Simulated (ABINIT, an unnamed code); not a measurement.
# Quasiparticle gap of Cu2O (Cuprite) in ABINIT, part 3 of 3

Wanted: ground state, empty states, screening and self-energy for Cu2O (Cuprite).

ABINIT 10.8.3; LDA and many-body steps on it, plane waves. Known limits of the many-body steps: not at the basis limit; d shell near the gap, gap tends to lie low; coarse k mesh.

So far. Step 4 (Empty states on the mesh, 4×4×4 mesh, 276 bands): On this mesh the gap is 0.508 eV. Step 5 (Screening, 4×4×4 mesh, 252 bands, screening to 174.2 eV): Local fields lower ε∞ by 6 %.

The database entry behind the starting cell differs from later determinations by our own check (0.1 to 0.3 % short, probably kX units), so it need not match the best structure at ambient conditions.

### Step 6. Self-energy, 4×4×4 mesh, 252 bands, screening to 174.2 eV

The self-energy is evaluated for the states that the input lists, and the levels follow from it, in one-shot runs by the linearised quasiparticle equation.

This step: G0W0 on LDA, plane waves, norm-conserving pseudopotentials.

Input file run.abi:

```
acell 3*1.0 Angstrom
rprim 
  4.260000000000 0.000000000000 0.000000000000
  0.000000000000 4.260000000000 0.000000000000
  0.000000000000 0.000000000000 4.260000000000
ntypat 2
znucl 29 8
natom 6
typat 1 1 1 1 2 2
xred 
  0.250000000000 0.250000000000 0.250000000000
  0.250000000000 0.750000000000 0.750000000000
  0.750000000000 0.750000000000 0.250000000000
  0.750000000000 0.250000000000 0.750000000000
  0.000000000000 0.000000000000 0.000000000000
  0.500000000000 0.500000000000 0.500000000000
pp_dirpath "pseudos"
pseudos "Cu.upf, O.upf"
ecut 38
ngkpt 4 4 4
nshiftk 1
shiftk 0 0 0
kptopt 1
chksymbreak 0
istwfk *1
occopt 1
irdwfk 1
optdriver 4
nband 252
gwcalctyp 0
ecutsigx 38
symsigma 1
nkptgw 1
kptgw 
  0.0000000000 0.0000000000 0.0000000000
bdgw 
  42 47
ecuteps 6.4
irdscr 1
ppmodel 1
indata_prefix "in"
outdata_prefix "out"
tmpdata_prefix "tmp"
```

On the command line:

```bash
$ OMP_NUM_THREADS=1 mpirun -n 4 abinit run.abi > log
```

Numbers of over 12 decimals in the logs are rounded to 6 here.

What it wrote:

```text
.Version 10.8.3 of ABINIT. v10.8.2 released Aug 2026.

 Symmetries : space group Pn -3 m (#224); Bravais cP (primitive cubic)
[... echo of the input left out ...]
== DATASET  1 ==================================================================
-   mpi_nproc: 4, omp_nthreads: 1 (-1 if OMP is not activated)

--- !DatasetInfo
iteration_state: {dtset: 1, }
dimensions: {natom: 6, nkpt: 10, mband: 252, nsppol: 1, nspinor: 1, nspden: 1, mpw: 5904, }
cutoff_energies: {ecut:  38.0, pawecutdg:  -1.0, }
electrons: {nelect:   8.80000000E+01, charge:   0.00000000E+00, occopt:   1.00000000E+00, tsmear:   1.00000000E-02, }

 SIGMA: Calculation of the GW corrections

 Based on a program developped by R.W. Godby, V. Olevano, G. Onida, and L. Reining.
 Incorporated in ABINIT by V. Olevano, G.-M. Rignanese, and M. Torrent.
.Using double precision arithmetic ; gwpc =  8

[... cell and pseudopotentials left out ...]
--------------------------------------------------------------------------------

 ==== K-mesh for the wavefunctions ====
 Number of points in the irreducible wedge :    10
[... list of points left out ...]
 Together with 48 symmetry operations and time-reversal symmetry
 yields    64 points in the full Brillouin Zone.

 ==== Q-mesh for screening function ====
 Number of points in the irreducible wedge :    10
[... list of points left out ...]
 Together with 48 symmetry operations and time-reversal symmetry
 yields    64 points in the full Brillouin Zone.

 vcoul_init : cutoff-mode = AUXILIARY_FUNCTION
 q-points for optical limit:   1
     1)      0.000010    0.000020    0.000030
 setmesh: FFT mesh size selected  =    48x   48x   48
          total number of points  =       110592

 Number of electrons calculated from density =   88.0000; Expected =   88.0000
 average of density, n =  0.168678
 r_s =    1.1228
 omega_plasma =   39.6172 [eV]

 === KS Band Gaps ===
  >>>> For spin  1
   Minimum direct gap =   0.5079 [eV], located at k-point      :   0.0000  0.0000  0.0000
   Fundamental gap    =   0.5079 [eV], Top of valence bands at :   0.0000  0.0000  0.0000
                                       Bottom of conduction at :   0.0000  0.0000  0.0000
 SIGMA fundamental parameters:
 PLASMON POLE MODEL  1
 number of plane-waves for SigmaX                 5743
 number of plane-waves for SigmaC and W            437
 number of plane-waves for wavefunctions          5743
 number of bands                                   252
 number of independent spin polarizations            1
 number of spinorial components                      1
 number of k-points in IBZ                          10
 number of q-points in IBZ                          10
 number of symmetry operations                      48
 number of k-points in BZ                           64
 number of q-points in BZ                           64
 number of frequencies for dSigma/dE                 9
 frequency step for dSigma/dE [eV]                0.25
 number of omega for Sigma on real axis              0
 max omega for Sigma on real axis  [eV]           0.00
 zcut for avoiding poles [eV]                     0.10

 EPSILON^-1 parameters (SCR file):
 dimension of the eps^-1 matrix on file            437
 dimension of the eps^-1 matrix used               437
 number of plane-waves for wavefunctions          5743
 number of bands                                   252
 number of q-points in IBZ                          10
 number of frequencies                               2
 number of real frequencies                          1
 number of imag frequencies                          1

 matrix elements of self-energy operator (all in [eV])

 Perturbative Calculation

--- !SelfEnergy_ee
iteration_state: {dtset: 1, }
kpoint     : [   0.000,    0.000,    0.000, ]
spin       : 1
KS_gap     :    0.508
QP_gap     :    1.389
Delta_QP_KS:    0.881
data: !SigmaeeData |
     Band     E0 <VxcDFT>   SigX SigC(E0)      Z dSigC/dE  Sig(E)    E-E0       E
       42   5.725 -29.288 -35.274   6.030   0.753  -0.327 -29.255   0.033   5.758
       43   5.725 -29.288 -35.274   6.030   0.753  -0.327 -29.255   0.033   5.758
       44   5.725 -29.288 -35.274   6.030   0.753  -0.327 -29.255   0.033   5.758
       45   6.232 -27.936 -25.506  -1.228   0.760  -0.316 -27.022   0.914   7.147
       46   6.919 -10.402  -6.506  -3.633   0.825  -0.213 -10.185   0.217   7.136
       47   6.919 -10.402  -6.506  -3.633   0.825  -0.213 -10.185   0.217   7.136

== END DATASET(S) ==============================================================
================================================================================

 -outvars: echo values of variables after computation  --------
           etotal      0.0000000000E+00
            nband         252
             nkpt          10
          spgroup         224
 [... the other variables as echoed above ...]

 Calculation completed.
```

Numbers from this step:

```yaml
g0w0_gap_on_the_points_computed: 1.378 eV
starting_gap_on_the_mesh: 0.5080 eV
k_of_the_valence_top: 0, 0, 0
k_of_the_conduction_bottom: 0, 0, 0
z_at_the_valence_top: 0.753
z_at_the_conduction_bottom: 0.825
least_direct_g0w0_gap_on_the_computed_points: 1.378 eV
```

The gap on the mesh goes from 0.51 eV to 1.38 eV, a correction of +0.87 eV.

Limits: finite bands, cutoff and mesh; d shell near the gap, gap tends to lie low; coarse k mesh. v1 is the top filled band, c1 the lowest empty one. The levels before and after the correction (eV, zero at the valence-band top of each column):

|  | conduction bottom | valence top |
| --- | --- | --- |
| Kohn-Sham | 0.51 | 0.00 |
| G0W0 | 1.38 | 0.00 |

|  | level | energy (eV) |
| --- | --- | --- |
| Kohn-Sham | Γ v3-v1 | 0.000 |
| Kohn-Sham | Γ c1 | 0.508 |
| Kohn-Sham | Γ c2-c3 | 1.194 |
| G0W0 | Γ v3-v1 | 0.000 |
| G0W0 | Γ c1 | 1.389 |
| G0W0 | Γ c2-c3 | 1.378 |

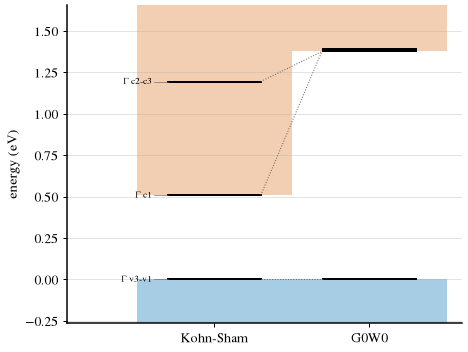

Levels before and after the correction. Shaded: valence and conduction bands.

### Step 8. Summary of results

```
LDA gap              : 0.51 eV, direct
G0W0 gap on the mesh : 1.38 eV
GW settings          : 4×4×4 mesh, 252 bands, screening to 174.2 eV, Godby-Needs plasmon pole
known limits         : not at the basis limit; d shell near the gap, gap tends to lie low; coarse k mesh
```

What this shows: G0W0 moves the gap on the mesh from 0.51 eV to 1.38 eV (+0.87 eV), with Z of 0.75 and 0.82 at the edges. Local fields lower the RPA ε∞ on this mesh from 12.10 to 11.39. Only 1 of the mesh's irreducible points was corrected, so a valley elsewhere could overtake. The dearest step here is «screening». Bands and cutoff are finite, so the gap is not at the basis limit. The miss can reach some tenths of an eV and take either sign; the mesh is an error of its own. In the G0W0 run levels were corrected at 1 k point alone, so a gap called «on the mesh» is the least over those, and an edge elsewhere would be missed. The 4×4×4 mesh is coarse for this cell, which bears on the long-range parts of exchange and screening. A d shell, filled or nearly so, lies near the gap. One-shot GW converges very slowly in bands there, not always from below, and on a semilocal start the gap tends to come out low; starts rich in exact exchange can overshoot instead.

[Paths, hosts, dates, memory and timing lines, banners, echoed tables and standing remarks are left out of the program output.]

[Logs are printed without paths, hosts, clocks, repeated set-up lines and the standing remarks that a program may print on its own settings, such as how far it seeks lower states.]

[Runs of the session that timed out or met a known fault of the program may be left out.]

[Hosts, paths, dates, database ids (printed as entryN), source tags and the programs' standing remarks are cut or masked in the printed files.]

[G0W0 gaps are taken among the corrected bands and points alone; a level outside them can change the order at an edge.]

[Where the unnamed code stands beside ABINIT at settings called matched, ABINIT's density can come from a denser mesh and the files from another edition; pairs whose starting gaps differed by over 0.03 eV were left out, so agreement reads better than it is.]
